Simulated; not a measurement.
# CH8ClNSi2: one molecule under many settings

How do the results and run time of CH8ClNSi2 respond when the settings are drawn wide?

Program: an electronic-structure code, Gaussian basis. Level of theory: the settings change from run to run. These are calculated values, not measurements.

## Step 1: The geometry

The geometry comes from an earlier relaxation with PBE0-D4 in a triple-zeta def2 set; it is a stationary point, not always the lowest conformer.

SMILES `C[SiH2][SiH](N)Cl`, 13 atoms, charge 0, spin multiplicity 1.

Atoms are counted from 1 here; the program's logs count them from 0.

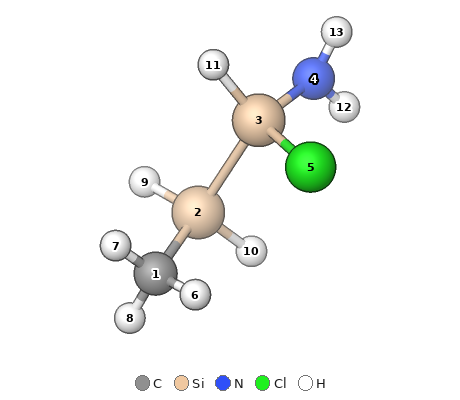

The geometry (carbon grey, silicon light orange, nitrogen blue, chlorine green, hydrogen white); atoms are numbered from 1 in the order of the file.

As a file:

```csv
atom,x (Å),y (Å),z (Å)
C1,-0.77821,-1.03848,1.89271
Si2,0.54382,-0.70309,0.60960
Si3,-0.29127,0.58130,-1.15647
N4,0.99723,1.20065,-2.08728
Cl5,-1.49800,2.04304,-0.27234
H6,-1.19318,-0.09838,2.26174
H7,-1.59464,-1.62336,1.46340
H8,-0.36795,-1.59388,2.73877
H9,1.10095,-1.97564,0.06952
H10,1.67612,0.06387,1.20749
H11,-1.20002,-0.12662,-2.09169
H12,1.80046,1.60875,-1.63658
H13,0.82509,1.62705,-2.98407
```

## Step 2: B2PLYP/def2-SVPD

Set apart from the defaults: multiplicity 3.

Input file in.yaml:

```yaml
crystal:
  periodic: [false, false, false]
  atoms:
    - {symbol: C, position_ang: [-0.778207, -1.038479, 1.892707]}
    - {symbol: Si, position_ang: [0.543823, -0.703093, 0.609596]}
    - {symbol: Si, position_ang: [-0.291270, 0.581296, -1.156470]}
    - {symbol: N, position_ang: [0.997229, 1.200647, -2.087280]}
    - {symbol: Cl, position_ang: [-1.498000, 2.043043, -0.272341]}
    - {symbol: H, position_ang: [-1.193179, -0.098379, 2.261739]}
    - {symbol: H, position_ang: [-1.594638, -1.623358, 1.463399]}
    - {symbol: H, position_ang: [-0.367950, -1.593883, 2.738768]}
    - {symbol: H, position_ang: [1.100950, -1.975638, 0.069524]}
    - {symbol: H, position_ang: [1.676121, 0.063865, 1.207490]}
    - {symbol: H, position_ang: [-1.200024, -0.126617, -2.091685]}
    - {symbol: H, position_ang: [1.800459, 1.608747, -1.636578]}
    - {symbol: H, position_ang: [0.825088, 1.627051, -2.984069]}
basis:
  gaussian: {orbitals: def2-SVPD}
magnetization: {spin_polarized: true, initial_magnetization: 2}
hamiltonian: {xc: {name: B2PLYP}}
```

The run is started by

```
> dft run in.yaml --threads 4 --pin off --events-out ev --progress --plain --max-ram 10444MiB
```

What it wrote:

```text
Functional definition: B2PLYP
  name "B2PLYP"
  cite "Grimme, J. Chem. Phys. 124, 034108 (2006) doi:10.1063/1.2148954"
  cite "Becke, Phys. Rev. A 38, 3098 (1988) doi:10.1103/PhysRevA.38.3098"
  cite "Lee, Yang & Parr, Phys. Rev. B 37, 785 (1988) doi:10.1103/PhysRevB.37.785"
  parameter a = 0.53
  parameter c = 0.27
  exchange = (1 - a)*b88_x + a*exact_x
  correlation = (1 - c)*lyp_c + c*(mp2_os + mp2_ss)
1733 factors; integrals over basis functions are off by at most 1.0e-3 eV
mean field evaluation 1: about -30894.3623 eV, gradient 3.8e1 eV
mean field evaluation 2: about -30894.4273 eV, gradient 3.8e1 eV
mean field evaluation 4: about -30900.4663 eV, gradient 1.2e1 eV
mean field evaluation 8: about -30901.3933 eV, gradient 9.1e-1 eV
mean field evaluation 16: about -30901.5082 eV, gradient 1.8e-1 eV
mean field evaluation 32: about -30901.5317 eV, gradient 5.6e-3 eV
mean field evaluation 64: about -30901.5149 eV, gradient 1.3e0 eV
mean field -30901.53169468 eV, -1135.6103439691 hartree, gradient 8.3e-6 eV, S^2 2.006690; 4 other end points of the search recorded, 0 dependent functions left out
17 core orbitals not correlated: weight in the atoms' cores, before any rotation towards them, 1.000 or more for the frozen orbitals, at most 0.000 for the correlated occupied ones
reference -30901.53191666 eV, -1135.6103521266 hartree; 17, 15 occupied and 145, 147 virtual orbitals, 1733 factors
second order -23.28939228 eV of doubles, -0.00000000 eV of singles
Total energy: -30907.82005257 eV, -1135.8414368592 hartree
```

Wall time 15 s (4 threads of AMD EPYC 7B13, shared host); peak memory 0.79 GiB.

⟨S²⟩ 2.007.

## Step 3: SPW92/cc-pVTZ

Options: coordinates scaled by 1.25, density fitting with def2-universal-jkfit, a grid of angular degree 47.

Input file in.yaml:

```yaml
crystal:
  periodic: [false, false, false]
  atoms:
    - {symbol: C, position_ang: [-0.972759, -1.298099, 2.365883]}
    - {symbol: Si, position_ang: [0.679778, -0.878866, 0.761996]}
    - {symbol: Si, position_ang: [-0.364088, 0.726620, -1.445588]}
    - {symbol: N, position_ang: [1.246537, 1.500808, -2.609100]}
    - {symbol: Cl, position_ang: [-1.872499, 2.553804, -0.340426]}
    - {symbol: H, position_ang: [-1.491474, -0.122974, 2.827174]}
    - {symbol: H, position_ang: [-1.993298, -2.029198, 1.829249]}
    - {symbol: H, position_ang: [-0.459938, -1.992354, 3.423460]}
    - {symbol: H, position_ang: [1.376188, -2.469547, 0.086904]}
    - {symbol: H, position_ang: [2.095151, 0.079832, 1.509363]}
    - {symbol: H, position_ang: [-1.500031, -0.158271, -2.614607]}
    - {symbol: H, position_ang: [2.250574, 2.010934, -2.045722]}
    - {symbol: H, position_ang: [1.031359, 2.033814, -3.730086]}
basis:
  gaussian: {orbitals: cc-pVTZ, fitting: {mean_field: def2-universal-jkfit}, final_grid: {core_spheres: 20, valence_spheres: 16, degree: 47}}
hamiltonian: {xc: {name: SPW92}}
output: {forces: true}
```

Launched as before.

What it wrote, shortened:

```text
Functional definition: SPW92
  name "SPW92"
  cite "Dirac, Proc. Camb. Phil. Soc. 26, 376 (1930) doi:10.1017/S0305004100016108"
  cite "Slater, Phys. Rev. 81, 385 (1951) doi:10.1103/PhysRev.81.385"
  cite "Perdew & Wang, Phys. Rev. B 45, 13244 (1992) doi:10.1103/PhysRevB.45.13244"
[...]
680 factors; integrals over basis functions are off by at most 1.3e0 eV
[...]
mean field -30802.71695598 eV, -1131.9789693008 hartree, gradient 4.7e-5 eV, S^2 0.000000; 0 other end points of the search recorded, 0 dependent functions left out
[...]
reference -30802.71701022 eV, -1131.9789712941 hartree; 33, 33 occupied and 241, 241 virtual orbitals, 680 factors
Total energy: -30802.71701022 eV, -1131.9789712941 hartree
Atom 0 at    -0.972759    -1.298099     2.365883 Å, force    -1.239883    -0.179360     0.996331 eV/Å
[...]
Atom 3 at     1.246537     1.500808    -2.609100 Å, force     0.264320     1.398435    -0.177074 eV/Å
Atom 4 at    -1.872499     2.553804    -0.340426 Å, force     1.494822    -1.877312    -1.079797 eV/Å
Atom 5 at    -1.491474    -0.122974     2.827174 Å, force     1.700709    -3.611903    -1.539178 eV/Å
Atom 6 at    -1.993298    -2.029198     1.829249 Å, force     3.250838     2.281523     1.573723 eV/Å
Atom 7 at    -0.459938    -1.992354     3.423460 Å, force    -1.442727     2.153934    -3.360207 eV/Å
Atom 8 at     1.376188    -2.469547     0.086904 Å, force    -1.082848     2.363552     0.963948 eV/Å
Atom 9 at     2.095151     0.079832     1.509363 Å, force    -2.144697    -1.411777    -1.118150 eV/Å
Atom 10 at    -1.500031    -0.158271    -2.614607 Å, force     1.717291     1.384154     1.629905 eV/Å
Atom 11 at     2.250574     2.010934    -2.045722 Å, force    -4.230030    -1.657474    -2.094051 eV/Å
Atom 12 at     1.031359     2.033814    -3.730086 Å, force     0.659292    -1.739504     4.608884 eV/Å
Dipole moment:     0.495311    -0.520539    -0.064632 e Å
```

Run time: 2 s. Hardware: 4 threads of AMD EPYC 7B13, shared host; peak memory 0.38 GiB.

Largest force 5.003 eV/Å, dipole 3.47 D.

## Step 4: RPBE/ANO-RCC-VTZP

Options: density fitting with cc-pVTZ-jkfit.

Input file in.yaml:

```yaml
crystal:
  periodic: [false, false, false]
  atoms:
    - {symbol: C, position_ang: [-0.778207, -1.038479, 1.892707]}
    - {symbol: Si, position_ang: [0.543823, -0.703093, 0.609596]}
    - {symbol: Si, position_ang: [-0.291270, 0.581296, -1.156470]}
    - {symbol: N, position_ang: [0.997229, 1.200647, -2.087280]}
    - {symbol: Cl, position_ang: [-1.498000, 2.043043, -0.272341]}
    - {symbol: H, position_ang: [-1.193179, -0.098379, 2.261739]}
    - {symbol: H, position_ang: [-1.594638, -1.623358, 1.463399]}
    - {symbol: H, position_ang: [-0.367950, -1.593883, 2.738768]}
    - {symbol: H, position_ang: [1.100950, -1.975638, 0.069524]}
    - {symbol: H, position_ang: [1.676121, 0.063865, 1.207490]}
    - {symbol: H, position_ang: [-1.200024, -0.126617, -2.091685]}
    - {symbol: H, position_ang: [1.800459, 1.608747, -1.636578]}
    - {symbol: H, position_ang: [0.825088, 1.627051, -2.984069]}
basis:
  gaussian: {orbitals: ANO-RCC-VTZP, fitting: {mean_field: cc-pVTZ-jkfit}}
hamiltonian: {xc: {name: RPBE}}
output: {forces: true}
```

Launched as before.

What it wrote, shortened:

```text
Functional definition: RPBE
  name "RPBE"
  cite "Hammer, Hansen & Nørskov, Phys. Rev. B 59, 7413 (1999) doi:10.1103/PhysRevB.59.7413"
  cite "Perdew, Burke & Ernzerhof, Phys. Rev. Lett. 77, 3865 (1996) doi:10.1103/PhysRevLett.77.3865"
[...]
761 factors; integrals over basis functions are off by at most 4.3e-1 eV
[...]
mean field -31011.02843975 eV, -1139.6342751309 hartree, gradient 4.3e-5 eV, S^2 0.000000; 0 other end points of the search recorded, 0 dependent functions left out
[...]
reference -31011.02851875 eV, -1139.6342780341 hartree; 33, 33 occupied and 241, 241 virtual orbitals, 761 factors
Total energy: -31011.02851875 eV, -1139.6342780341 hartree
Relativity: scalar
Atom 0 at    -0.778207    -1.038479     1.892707 Å, force    -0.113309    -0.043777     0.142870 eV/Å
Atom 1 at     0.543823    -0.703093     0.609596 Å, force     0.159871    -0.008339    -0.117358 eV/Å
[...]
Atom 3 at     0.997229     1.200647    -2.087280 Å, force     0.335161    -0.066888    -0.274155 eV/Å
Atom 4 at    -1.498000     2.043043    -0.272341 Å, force    -0.366473     0.429761     0.216797 eV/Å
Atom 5 at    -1.193179    -0.098379     2.261739 Å, force    -0.093536     0.173203     0.097297 eV/Å
Atom 6 at    -1.594638    -1.623358     1.463399 Å, force    -0.180437    -0.129358    -0.072252 eV/Å
Atom 7 at    -0.367950    -1.593883     2.738768 Å, force     0.074957    -0.123164     0.190817 eV/Å
Atom 8 at     1.100950    -1.975638     0.069524 Å, force     0.087320    -0.179286    -0.066827 eV/Å
Atom 9 at     1.676121     0.063865     1.207490 Å, force     0.162986     0.093470     0.083212 eV/Å
Atom 10 at    -1.200024    -0.126617    -2.091685 Å, force    -0.121871    -0.102820    -0.151719 eV/Å
Atom 11 at     1.800459     1.608747    -1.636578 Å, force     0.290050     0.164337     0.125344 eV/Å
Atom 12 at     0.825088     1.627051    -2.984069 Å, force    -0.028187     0.172666    -0.323468 eV/Å
Dipole moment:     0.232289    -0.077105    -0.082155 e Å
```

Run time: 6 s. Hardware: 4 threads of AMD EPYC 7B13, shared host; peak memory 0.58 GiB.

Largest force 0.605 eV/Å, dipole 1.24 D.

## Step 5: r2SCAN0/def2-mTZVPP

This run has the search for lower states set to light.

in.yaml: that of step 4 with these lines changed.

```diff
@@ -17,4 +17,5 @@
 basis:
-  gaussian: {orbitals: ANO-RCC-VTZP, fitting: {mean_field: cc-pVTZ-jkfit}}
-hamiltonian: {xc: {name: RPBE}}
+  gaussian: {orbitals: def2-mTZVPP}
+hamiltonian: {xc: {name: r2SCAN0}}
+scf: {lower_state_search: light}
 output: {forces: true}
```

Same command.

What it wrote, shortened:

```text
Functional definition: r2SCAN0
  name "r2SCAN0"
  cite "Bursch, Neugebauer, Ehlert & Grimme, J. Chem. Phys. 156, 134105 (2022) doi:10.1063/5.0086040"
  cite "Furness, Kaplan, Ning, Perdew & Sun, J. Phys. Chem. Lett. 11, 8208 (2020) doi:10.1021/acs.jpclett.0c02405"
  cite "Furness, Kaplan, Ning, Perdew & Sun, J. Phys. Chem. Lett. 11, 9248 (2020) doi:10.1021/acs.jpclett.0c03077"
  parent r2scan
[...]
1522 factors; integrals over basis functions are off by at most 1.1e-3 eV
[...]
mean field -30935.16530386 eV, -1136.8463563086 hartree, gradient 3.1e-5 eV, S^2 0.000000; 0 other end points of the search recorded, 0 dependent functions left out
[...]
reference -30935.16531405 eV, -1136.8463566831 hartree; 33, 33 occupied and 131, 131 virtual orbitals, 1522 factors
Total energy: -30935.16531405 eV, -1136.8463566831 hartree
[...]
Atom 3 at     0.997229     1.200647    -2.087280 Å, force     0.072486     0.060096    -0.054158 eV/Å
Atom 4 at    -1.498000     2.043043    -0.272341 Å, force    -0.087766     0.114396     0.054731 eV/Å
Atom 5 at    -1.193179    -0.098379     2.261739 Å, force     0.037757    -0.116721    -0.030061 eV/Å
Atom 6 at    -1.594638    -1.623358     1.463399 Å, force     0.086129     0.069226     0.066955 eV/Å
Atom 7 at    -0.367950    -1.593883     2.738768 Å, force    -0.059451     0.064040    -0.090485 eV/Å
Atom 8 at     1.100950    -1.975638     0.069524 Å, force    -0.043746     0.108132     0.047155 eV/Å
Atom 9 at     1.676121     0.063865     1.207490 Å, force    -0.092180    -0.070545    -0.050883 eV/Å
Atom 10 at    -1.200024    -0.126617    -2.091685 Å, force     0.086107     0.083523     0.088860 eV/Å
Atom 11 at     1.800459     1.608747    -1.636578 Å, force    -0.133171    -0.030532    -0.088926 eV/Å
Atom 12 at     0.825088     1.627051    -2.984069 Å, force     0.044414    -0.034731     0.150047 eV/Å
Dipole moment:     0.258940    -0.093355    -0.099322 e Å
```

Wall time 4.1 s (4 threads of AMD EPYC 7B13, shared host); peak memory 0.47 GiB.

Largest force 0.250 eV/Å, dipole 1.41 D.

## Step 6: RPBE/cc-pVTZ-DK

Options: D3(BJ) dispersion, high accuracy.

in.yaml: that of step 5 with these lines changed.

```diff
@@ -17,5 +17,5 @@
 basis:
-  gaussian: {orbitals: def2-mTZVPP}
-hamiltonian: {xc: {name: r2SCAN0}}
-scf: {lower_state_search: light}
+  gaussian: {orbitals: cc-pVTZ-DK}
+hamiltonian: {xc: {name: RPBE}, dispersion: d3bj}
+accuracy: high
 output: {forces: true}
```

Launched as before.

What it wrote, shortened:

```text
Functional definition: RPBE
  name "RPBE"
  cite "Hammer, Hansen & Nørskov, Phys. Rev. B 59, 7413 (1999) doi:10.1103/PhysRevB.59.7413"
  cite "Perdew, Burke & Ernzerhof, Phys. Rev. Lett. 77, 3865 (1996) doi:10.1103/PhysRevLett.77.3865"
[...]
4897 factors; integrals over basis functions are off by at most 2.2e-8 eV
[...]
mean field -31010.55042255 eV, -1139.6167083226 hartree, gradient 6.1e-8 eV, S^2 0.000000; 0 other end points of the search recorded, 0 dependent functions left out
[...]
reference -31010.55042721 eV, -1139.6167084938 hartree; 33, 33 occupied and 241, 241 virtual orbitals, 4897 factors
Total energy: -31012.47438242 eV, -1139.6874125437 hartree
Relativity: scalar
Atom 0 at    -0.778207    -1.038479     1.892707 Å, force    -0.105481    -0.015660     0.102030 eV/Å
Atom 1 at     0.543823    -0.703093     0.609596 Å, force    -0.062239     0.179952    -0.251864 eV/Å
[...]
Atom 3 at     0.997229     1.200647    -2.087280 Å, force     0.309508    -0.120689    -0.222928 eV/Å
Atom 4 at    -1.498000     2.043043    -0.272341 Å, force    -0.240441     0.266090     0.208428 eV/Å
Atom 5 at    -1.193179    -0.098379     2.261739 Å, force    -0.056542     0.174725     0.037920 eV/Å
Atom 6 at    -1.594638    -1.623358     1.463399 Å, force    -0.133683    -0.099946    -0.100777 eV/Å
Atom 7 at    -0.367950    -1.593883     2.738768 Å, force     0.093297    -0.103695     0.146078 eV/Å
Atom 8 at     1.100950    -1.975638     0.069524 Å, force     0.081356    -0.182177    -0.075916 eV/Å
Atom 9 at     1.676121     0.063865     1.207490 Å, force     0.156342     0.109918     0.076515 eV/Å
Atom 10 at    -1.200024    -0.126617    -2.091685 Å, force    -0.125958    -0.109465    -0.141445 eV/Å
Atom 11 at     1.800459     1.608747    -1.636578 Å, force     0.223105     0.135771     0.156276 eV/Å
Atom 12 at     0.825088     1.627051    -2.984069 Å, force    -0.066927     0.154707    -0.266431 eV/Å
Dipole moment:     0.242258    -0.060684    -0.095907 e Å
```

Wall time 19 s (4 threads of AMD EPYC 7B13, shared host); peak memory 2 GiB.

Largest force 0.517 eV/Å, dipole 1.28 D.

[end of part 1 of 2]
